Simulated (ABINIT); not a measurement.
## Beyond one shot: TlSe (I4/mcm)

Aim: iterate the self-energy on TlSe (I4/mcm) and follow the gap from cycle to cycle.

Program: ABINIT 10.8.3. Level of theory: LDA and many-body steps on it, plane waves. Results are calculated unless marked as measured.

## 1. Set-up

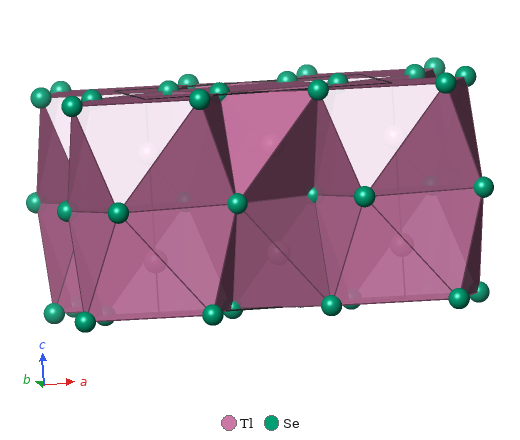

The starting structure, seen slightly off an axis (thallium pink, selenium teal). This picture shows the conventional cell, with its axes. Some periodic images of atoms are drawn too.

The cell and positions come from the Crystallography Open Database and are kept as given unless a step says otherwise. Spin-orbit coupling is left out unless a step names it.

## 2. Empty states on the mesh, 2×2×2 mesh, 260 bands

This step: ABINIT 10.8.3; DFT, LDA, plane waves, norm-conserving pseudopotentials.

The sums over transitions need many empty states on a uniform mesh; this step solves for them.

Contents of run.abi:

```
acell 3*1.0 Angstrom
rprim 
  -4.010000000000 4.010000000000 3.485500000000
  4.010000000000 -4.010000000000 3.485500000000
  4.010000000000 4.010000000000 -3.485500000000
ntypat 2
znucl 81 34
natom 8
typat 1 1 1 1 2 2 2 2
xred 
  0.250000000000 0.250000000000 0.000000000000
  0.750000000000 0.750000000000 0.000000000000
  0.750000000000 0.250000000000 0.500000000000
  0.250000000000 0.750000000000 0.500000000000
  0.678400000000 0.178400000000 0.856800000000
  0.178400000000 0.321600000000 0.500000000000
  0.321600000000 0.821600000000 0.143200000000
  0.821600000000 0.678400000000 0.500000000000
pp_dirpath "pseudos"
pseudos "Tl.upf, Se.upf"
ecut 48
ngkpt 2 2 2
nshiftk 1
shiftk 0 0 0
kptopt 1
chksymbreak 0
iscf -2
irdden 1
istwfk *1
nband 260
nbdbuf 22
tolwfr 1e-09
nstep 60
prtvol 0
indata_prefix "in"
outdata_prefix "out"
tmpdata_prefix "tmp"
```

Run with:

```console
> OMP_NUM_THREADS=4 mpirun -n 4 abinit run.abi > log
```

Numbers of over 12 decimals in the logs are rounded to 6 here.

Output:

```text
.Version 10.8.3 of ABINIT. v10.8.2 released Aug 2026.

 Symmetries : space group I4/m c m (#140); Bravais tI (body-center tetrag.)
[... echo of the input left out ...]
== DATASET  1 ==================================================================
-   mpi_nproc: 4, omp_nthreads: 4 (-1 if OMP is not activated)

--- !DatasetInfo
iteration_state: {dtset: 1, }
dimensions: {natom: 8, nkpt: 4, mband: 260, nsppol: 1, nspinor: 1, nspden: 1, mpw: 24073, }
cutoff_energies: {ecut:  48.0, pawecutdg:  -1.0, }
[...]
1.61700    1.61941    1.64761    1.64942    1.64942    1.66564    1.66786    1.68691
   1.70634    1.70642    1.70846    1.70848    1.71572    1.71831    1.72642    1.72645
   1.72668    1.73604    1.74570    1.74993
 prteigrs : prtvol=0 or 1, do not print more k-points.

== END DATASET(S) ==============================================================
================================================================================

 -outvars: echo values of variables after computation  --------
            nband         260
             nkpt           4
          spgroup         140
 [... the other variables as echoed above ...]

 Calculation completed.
```

It took 2.5 min on 4 MPI ranks of Arm Neoverse V2, shared host; peak memory 0.94 GiB.

This step gave:

```yaml
gap: 0.4476 eV
k_of_the_valence_top: 0.5, 0.5, 0.5
k_of_the_conduction_bottom: 0.5, 0.5, 0.5
least_direct_gap: 0.4476 eV
k_points_computed: 4
lowest_point_of_the_top_converged_band_above_the_valence_top: 37.34 eV
```

On this mesh the gap is 0.448 eV.

The density comes from a self-consistent run that is not shown.

## 3. Screening, 2×2×2 mesh, 238 bands, screening to 106.1 eV

The RPA dielectric matrix is built and inverted for each q.

This step: RPA screening on LDA, plane waves, norm-conserving pseudopotentials.

run.abi: that of step 2 with these lines changed.

```diff
@@ -26,10 +26,11 @@
 chksymbreak 0
-iscf -2
-irdden 1
 istwfk *1
-nband 260
-nbdbuf 22
-tolwfr 1e-09
-nstep 60
-prtvol 0
+occopt 1
+irdwfk 1
+optdriver 3
+nband 238
+ecuteps 3.9
+inclvkb 2
+awtr 1
+symchi 1
 indata_prefix "in"
```

Run with:

```console
> OMP_NUM_THREADS=1 mpirun -n 16 abinit run.abi > log
```

Output:

```text
.Version 10.8.3 of ABINIT. v10.8.2 released Aug 2026.

 Symmetries : space group I4/m c m (#140); Bravais tI (body-center tetrag.)
[... echo of the input left out ...]
== DATASET  1 ==================================================================
-   mpi_nproc: 16, omp_nthreads: 1 (-1 if OMP is not activated)

--- !DatasetInfo
iteration_state: {dtset: 1, }
dimensions: {natom: 8, nkpt: 4, mband: 238, nsppol: 1, nspinor: 1, nspden: 1, mpw: 24073, }
cutoff_energies: {ecut:  48.0, pawecutdg:  -1.0, }
electrons: {nelect:   1.80000000E+02, charge:   0.00000000E+00, occopt:   1.00000000E+00, tsmear:   1.00000000E-02, }

 SCREENING: Calculation of the susceptibility and dielectric matrices

 Based on a program developped by R.W. Godby, V. Olevano, G. Onida, and L. Reining.
 Incorporated in ABINIT by V. Olevano, G.-M. Rignanese, and M. Torrent.
.Using double precision arithmetic ; gwpc =  8

[... cell and pseudopotentials left out ...]
--------------------------------------------------------------------------------

 ==== K-mesh for the wavefunctions ====
 Number of points in the irreducible wedge :     4
[... list of points left out ...]
 Together with 16 symmetry operations and time-reversal symmetry
 yields     8 points in the full Brillouin Zone.

 ==== Q-mesh for the screening function ====
 Number of points in the irreducible wedge :     4
[... list of points left out ...]
 Together with 16 symmetry operations and time-reversal symmetry
 yields     8 points in the full Brillouin Zone.

 setmesh: FFT mesh size selected  =    54x   54x   54
          total number of points  =       157464

 vcoul_init : cutoff-mode = AUXILIARY_FUNCTION
 q-points for optical limit:   1
     1)      0.000010    0.000020    0.000030

- screening: taking advantage of time-reversal symmetry
- Maximum band index for partially occupied states nbvw = 90
- Remaining bands to be divided among processors   nbcw = 148
- Number of bands treated by each node ~9

 Number of electrons calculated from density =  180.0000; Expected =  180.0000
 average of density, n =  0.118977
 r_s =    1.2613
 omega_plasma =   33.2726 [eV]

 calculating chi0 at frequencies [eV] :
  1    0.000000E+00    0.000000E+00
  2    0.000000E+00    3.327259E+01

--------------------------------------------------------------------------------
  q-point number  1        q = ( 0.000000, 0.000000, 0.000000) [r.l.u.]
--------------------------------------------------------------------------------
[... chi0 elements left out ...]
 For q-point:  0.000010 0.000020 0.000030
  dielectric constant =  11.0693
  dielectric constant without local fields =  12.9708

  Average fulfillment of the sum rule on Im[epsilon] for q-point    1 :     35.41  [%]
[... wings left out ...]
  q-point number  2        q = ( 0.500000, 0.000000, 0.000000) [r.l.u.]
--------------------------------------------------------------------------------
[... chi0 elements left out ...]
  Average fulfillment of the sum rule on Im[epsilon] for q-point    2 :     38.76  [%]

 [... 2 further q-points ...]
```

Run time: 2.6 min. Hardware: 16 MPI ranks; peak memory 23 GiB; 42 min of CPU time.

Numbers from this step:

- ε∞ with local fields, on this mesh, along the program's q direction: 11.07
- the same without local fields: 12.97
- plasma frequency: 33.27 eV
- plane waves in the screening matrix: 553

Local fields lower ε∞ by 15 %. On a Γ-centred mesh this coarse the value itself is usually too large, while a short band sum pulls it down.

## 4. G0W0

The self-energy is evaluated for the states that the input lists, and the levels follow from it, in one-shot runs by the linearised quasiparticle equation.

This step: G0W0 on LDA, plane waves, norm-conserving pseudopotentials.

run.abi: that of step 3 with these lines changed.

```diff
@@ -29,8 +29,17 @@
 irdwfk 1
-optdriver 3
+optdriver 4
 nband 238
+gwcalctyp 0
+ecutsigx 48
+symsigma 1
+nkptgw 2
+kptgw 
+  0.5000000000 0.5000000000 0.5000000000
+  0.0000000000 0.0000000000 0.0000000000
+bdgw 
+  89 92
+  89 92
 ecuteps 3.9
-inclvkb 2
-awtr 1
-symchi 1
+irdscr 1
+ppmodel 1
 indata_prefix "in"
```

Output:

```text
.Version 10.8.3 of ABINIT. v10.8.2 released Aug 2026.

 Symmetries : space group I4/m c m (#140); Bravais tI (body-center tetrag.)
[... echo of the input left out ...]
== DATASET  1 ==================================================================
-   mpi_nproc: 16, omp_nthreads: 1 (-1 if OMP is not activated)

--- !DatasetInfo
iteration_state: {dtset: 1, }
dimensions: {natom: 8, nkpt: 4, mband: 238, nsppol: 1, nspinor: 1, nspden: 1, mpw: 24073, }
cutoff_energies: {ecut:  48.0, pawecutdg:  -1.0, }
electrons: {nelect:   1.80000000E+02, charge:   0.00000000E+00, occopt:   1.00000000E+00, tsmear:   1.00000000E-02, }

 SIGMA: Calculation of the GW corrections

 Based on a program developped by R.W. Godby, V. Olevano, G. Onida, and L. Reining.
 Incorporated in ABINIT by V. Olevano, G.-M. Rignanese, and M. Torrent.
.Using double precision arithmetic ; gwpc =  8

[... cell and pseudopotentials left out ...]
--------------------------------------------------------------------------------

 ==== K-mesh for the wavefunctions ====
 Number of points in the irreducible wedge :     4
[... list of points left out ...]
 Together with 16 symmetry operations and time-reversal symmetry
 yields     8 points in the full Brillouin Zone.

 ==== Q-mesh for screening function ====
 Number of points in the irreducible wedge :     4
[... list of points left out ...]
 Together with 16 symmetry operations and time-reversal symmetry
 yields     8 points in the full Brillouin Zone.

 vcoul_init : cutoff-mode = AUXILIARY_FUNCTION
 q-points for optical limit:   1
     1)      0.000010    0.000020    0.000030
 setmesh: FFT mesh size selected  =    72x   72x   72
          total number of points  =       373248

 Number of electrons calculated from density =  180.0000; Expected =  180.0000
 average of density, n =  0.118977
 r_s =    1.2613
 omega_plasma =   33.2726 [eV]

 === KS Band Gaps ===
  >>>> For spin  1
   Minimum direct gap =   0.4476 [eV], located at k-point      :   0.5000  0.5000  0.5000
   Fundamental gap    =   0.4476 [eV], Top of valence bands at :   0.5000  0.5000  0.5000
                                       Bottom of conduction at :   0.5000  0.5000  0.5000
 SIGMA fundamental parameters:
 PLASMON POLE MODEL  1
 number of plane-waves for SigmaX                24073
 number of plane-waves for SigmaC and W            553
 number of plane-waves for wavefunctions         24073
 number of bands                                   238
 number of independent spin polarizations            1
 number of spinorial components                      1
 number of k-points in IBZ                           4
 number of q-points in IBZ                           4
 number of symmetry operations                      16
 number of k-points in BZ                            8
 number of q-points in BZ                            8
 number of frequencies for dSigma/dE                 9
 frequency step for dSigma/dE [eV]                0.25
 number of omega for Sigma on real axis              0
 max omega for Sigma on real axis  [eV]           0.00
 zcut for avoiding poles [eV]                     0.10

 EPSILON^-1 parameters (SCR file):
 dimension of the eps^-1 matrix on file            553
 dimension of the eps^-1 matrix used               553
 number of plane-waves for wavefunctions         24073
 number of bands                                   238
 number of q-points in IBZ                           4
 number of frequencies                               2
 number of real frequencies                          1
 number of imag frequencies                          1

 matrix elements of self-energy operator (all in [eV])

 Perturbative Calculation

--- !SelfEnergy_ee
iteration_state: {dtset: 1, }
kpoint     : [   0.500,    0.500,    0.500, ]
spin       : 1
KS_gap     :    0.448
QP_gap     :    0.775
Delta_QP_KS:    0.327
data: !SigmaeeData |
     Band     E0 <VxcDFT>   SigX SigC(E0)      Z dSigC/dE  Sig(E)    E-E0       E
       89   5.364 -14.204 -16.189   2.487   0.790  -0.266 -13.808   0.396   5.760
       90   6.393 -14.987 -15.973   1.677   0.804  -0.245 -14.432   0.555   6.948
       91   6.841 -10.718  -6.866  -2.785   0.827  -0.209  -9.836   0.882   7.723
       92   7.595 -14.750 -10.675  -2.499   0.808  -0.238 -13.477   1.273   8.869

--- !SelfEnergy_ee
iteration_state: {dtset: 1, }
kpoint     : [   0.000,    0.000,    0.000, ]
spin       : 1
KS_gap     :    1.943
QP_gap     :    2.714
Delta_QP_KS:    0.772
data: !SigmaeeData |
     Band     E0 <VxcDFT>   SigX SigC(E0)      Z dSigC/dE  Sig(E)    E-E0       E
       89   5.140 -14.744 -15.834   1.789   0.796  -0.256 -14.187   0.557   5.697
       90   5.407 -14.367 -16.266   2.400   0.792  -0.263 -13.970   0.396   5.804
       91   7.350 -14.219 -10.446  -2.328   0.809  -0.237 -13.051   1.168   8.518
       92   8.023 -15.212 -10.948  -2.555   0.797  -0.254 -13.849   1.363   9.386

== END DATASET(S) ==============================================================
================================================================================

 -outvars: echo values of variables after computation  --------
           etotal      0.0000000000E+00
            nband         238
             nkpt           4
          spgroup         140
 [... the other variables as echoed above ...]

 Calculation completed.
```

The job ended after 12 s (16 MPI ranks; peak memory 7 GiB).

Numbers from this step:

```
G0W0 gap on the points computed              : 0.7750 eV
starting gap on the mesh                     : 0.4476 eV
k of the valence top                         : 0.5, 0.5, 0.5
k of the conduction bottom                   : 0.5, 0.5, 0.5
Z at the valence top                         : 0.804
Z at the conduction bottom                   : 0.827
least direct G0W0 gap on the computed points : 0.7750 eV
```

The gap on the mesh goes from 0.45 eV to 0.77 eV, a correction of +0.33 eV.

## 5. evGW0, cycle 1

This step: evGW0 on LDA, plane waves, norm-conserving pseudopotentials.

run.abi: that of step 4 with these lines changed.

```diff
@@ -31,12 +31,16 @@
 nband 238
-gwcalctyp 0
+gwcalctyp 10
 ecutsigx 48
 symsigma 1
-nkptgw 2
+nkptgw 4
 kptgw 
+  0.0000000000 0.0000000000 0.0000000000
+  0.5000000000 0.0000000000 0.0000000000
+  0.5000000000 0.5000000000 0.0000000000
   0.5000000000 0.5000000000 0.5000000000
-  0.0000000000 0.0000000000 0.0000000000
 bdgw 
-  89 92
-  89 92
+  77 100
+  77 100
+  77 100
+  77 100
 ecuteps 3.9
```

Output:

```text
.Version 10.8.3 of ABINIT. v10.8.2 released Aug 2026.

 Symmetries : space group I4/m c m (#140); Bravais tI (body-center tetrag.)
[... echo of the input left out ...]
== DATASET  1 ==================================================================
-   mpi_nproc: 16, omp_nthreads: 1 (-1 if OMP is not activated)

--- !DatasetInfo
iteration_state: {dtset: 1, }
dimensions: {natom: 8, nkpt: 4, mband: 238, nsppol: 1, nspinor: 1, nspden: 1, mpw: 24073, }
cutoff_energies: {ecut:  48.0, pawecutdg:  -1.0, }
electrons: {nelect:   1.80000000E+02, charge:   0.00000000E+00, occopt:   1.00000000E+00, tsmear:   1.00000000E-02, }

 SIGMA: Calculation of the GW corrections

 Based on a program developped by R.W. Godby, V. Olevano, G. Onida, and L. Reining.
 Incorporated in ABINIT by V. Olevano, G.-M. Rignanese, and M. Torrent.
.Using double precision arithmetic ; gwpc =  8

[... cell and pseudopotentials left out ...]
--------------------------------------------------------------------------------

 ==== K-mesh for the wavefunctions ====
 Number of points in the irreducible wedge :     4
[... list of points left out ...]
 Together with 16 symmetry operations and time-reversal symmetry
 yields     8 points in the full Brillouin Zone.

 ==== Q-mesh for screening function ====
 Number of points in the irreducible wedge :     4
[... list of points left out ...]
 Together with 16 symmetry operations and time-reversal symmetry
 yields     8 points in the full Brillouin Zone.

 vcoul_init : cutoff-mode = AUXILIARY_FUNCTION
 q-points for optical limit:   1
     1)      0.000010    0.000020    0.000030
 setmesh: FFT mesh size selected  =    72x   72x   72
          total number of points  =       373248

 Number of electrons calculated from density =  180.0000; Expected =  180.0000
[...]
--- !SelfEnergy_ee
iteration_state: {dtset: 1, }
kpoint     : [   0.500,    0.500,    0.000, ]
spin       : 1
KS_gap     :    1.510
QP_gap     :    2.256
Delta_QP_KS:    0.746
data: !SigmaeeData |
     Band     E_DFT   <VxcDFT>   E(N-1)  <Hhartree>   SigX  SigC[E(N-1)]    Z     dSigC/dE  Sig[E(N)]  DeltaE  E(N)_pert E(N)_diago
[...]
--- !SelfEnergy_ee
iteration_state: {dtset: 1, }
kpoint     : [   0.500,    0.500,    0.500, ]
spin       : 1
KS_gap     :    0.448
QP_gap     :    0.775
Delta_QP_KS:    0.327
data: !SigmaeeData |
     Band     E_DFT   <VxcDFT>   E(N-1)  <Hhartree>   SigX  SigC[E(N-1)]    Z     dSigC/dE  Sig[E(N)]  DeltaE  E(N)_pert E(N)_diago
[...]
99    10.881   -10.710    10.881    21.591    -5.910    -3.587     0.823    -0.215    -9.712     0.998    11.878    12.093
      100    10.881   -10.710    10.881    21.591    -5.910    -3.587     0.823    -0.215    -9.712     0.998    11.878    12.093

 New Fermi energy :        2.754605E-01 Ha ,    7.495662E+00 eV

 === QP Band Gaps ===
  >>>> For spin  1
   Minimum direct gap =   0.8236 [eV], located at k-point      :   0.5000  0.5000  0.5000
   Fundamental gap    =   0.8236 [eV], Top of valence bands at :   0.5000  0.5000  0.5000
                                       Bottom of conduction at :   0.5000  0.5000  0.5000

 writing QP data on file : out_QPS

 Convergence of QP corrections
 >>>>> For spin  1 <<<<<
.  kptgw no:  1; Maximum DeltaE = (   0.000   0.000) for band index: 16
.  kptgw no:  2; Maximum DeltaE = (   0.000   0.000) for band index: 16
.  kptgw no:  3; Maximum DeltaE = (   0.000   0.000) for band index: 23
.  kptgw no:  4; Maximum DeltaE = (   0.557   0.000) for band index: 17

== END DATASET(S) ==============================================================
================================================================================

 -outvars: echo values of variables after computation  --------
           etotal      0.0000000000E+00
            nband         238
             nkpt           4
          spgroup         140
 [... the other variables as echoed above ...]

 Calculation completed.
```

Run time: 1.9 min. Hardware: 16 MPI ranks; peak memory 18 GiB.

Numbers from this step:

| Property | Result |
| --- | --- |
| quasiparticle gap on the mesh | 0.8230 eV |
| gap of the density functional on the mesh | 0.4476 eV |
| k of the valence top | 0.5, 0.5, 0.5 |
| k of the conduction bottom | 0.5, 0.5, 0.5 |
| Z at the valence top | 0.804 |
| Z at the conduction bottom | 0.827 |
| least direct quasiparticle gap on the computed points | 0.8230 eV |

Against G0W0 in ABINIT (2×2×2 mesh, 238 bands, screening to 106.1 eV, Godby-Needs plasmon pole), the gap moves by +0.048 eV. This first cycle still uses the starting levels; it takes the full correction, at all points of the mesh, and its linearised value is 0.775 eV.

## 6. evGW0, cycle 2

The corrected levels of the last cycle go back in.

run.abi: that of step 5 with these lines changed.

```diff
@@ -48,2 +48,3 @@
 ppmodel 1
+irdqps 1
 indata_prefix "in"
```

Output:

```text
.Version 10.8.3 of ABINIT. v10.8.2 released Aug 2026.

 Symmetries : space group I4/m c m (#140); Bravais tI (body-center tetrag.)
[... echo of the input left out ...]
== DATASET  1 ==================================================================
-   mpi_nproc: 16, omp_nthreads: 1 (-1 if OMP is not activated)

--- !DatasetInfo
iteration_state: {dtset: 1, }
dimensions: {natom: 8, nkpt: 4, mband: 238, nsppol: 1, nspinor: 1, nspden: 1, mpw: 24073, }
cutoff_energies: {ecut:  48.0, pawecutdg:  -1.0, }
[...]
.  kptgw no:  2; Maximum DeltaE = (   0.000   0.000) for band index: 16
.  kptgw no:  3; Maximum DeltaE = (   0.000   0.000) for band index: 24
.  kptgw no:  4; Maximum DeltaE = (  -0.114   0.000) for band index: 21

== END DATASET(S) ==============================================================
================================================================================

 -outvars: echo values of variables after computation  --------
           etotal      0.0000000000E+00
            nband         238
             nkpt           4
          spgroup         140
 [... the other variables as echoed above ...]

 Calculation completed.
```

The job ended after 1.9 min (16 MPI ranks; peak memory 18 GiB; 30 min of CPU time).

This step gave:

- quasiparticle gap on the mesh: 0.79 eV
- gap of the density functional on the mesh: 0.4476 eV
- k of the valence top: 0.5, 0.5, 0.5
- k of the conduction bottom: 0.5, 0.5, 0.5
- least direct quasiparticle gap on the computed points: 0.79 eV

Against the cycle before, the gap moves by −0.033 eV.

[end of part 1 of 2]

[Paths, hosts, dates, memory and timing lines, banners, echoed tables and standing remarks are left out of the program output.]

[Logs are printed without paths, hosts, clocks, repeated set-up lines and the standing remarks that a program may print on its own settings, such as how far it seeks lower states.]

[Runs of the session that timed out or met a known fault of the program may be left out.]

[Hosts, paths, dates, database ids (printed as entryN), source tags and the programs' standing remarks are cut or masked in the printed files.]

[G0W0 gaps are taken among the corrected bands and points alone; a level outside them can change the order at an edge.]

[Where the unnamed code stands beside ABINIT at settings called matched, ABINIT's density can come from a denser mesh and the files from another edition; pairs whose starting gaps differed by over 0.03 eV were left out, so agreement reads better than it is.]
